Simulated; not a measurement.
# Counting the atoms in a cell of Hg₂Br₂

Kuzminite (Hg₂Br₂) (space group I4/mmm, No. 139); a = 4.613 Å and c = 11.172 Å. This is the relaxed structure, by PBEsol.

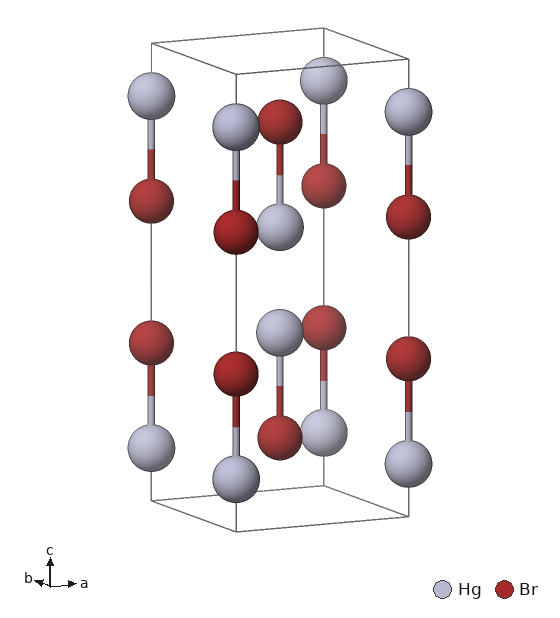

An atom on a face belongs half to this cell, one on an edge a quarter and one at a corner an eighth, since the neighbouring cells share it. That gives:

| element | place | drawn | share of each | atoms |
| --- | --- | --- | --- | --- |
| Hg | on an edge | 8 | 1/4 | 2 |
| Hg | inside | 2 | 1 | 2 |
| Br | on an edge | 8 | 1/4 | 2 |
| Br | inside | 2 | 1 | 2 |

So the cell holds 4 Hg and 4 Br, which is four formula units of Hg₂Br₂.

Its volume is 237.70 Å³ and the atoms in it weigh 1121.98 u, so the density is 1121.98 × 1.6605 / 237.70 = 7.84 g/cm³.

Measured cost: 30 s on 4 threads of Arm Neoverse N1, shared host (cell relaxation, PBEsol, HgBr, 4 atoms, k-mesh 8×8×8, cutoff 420 eV).
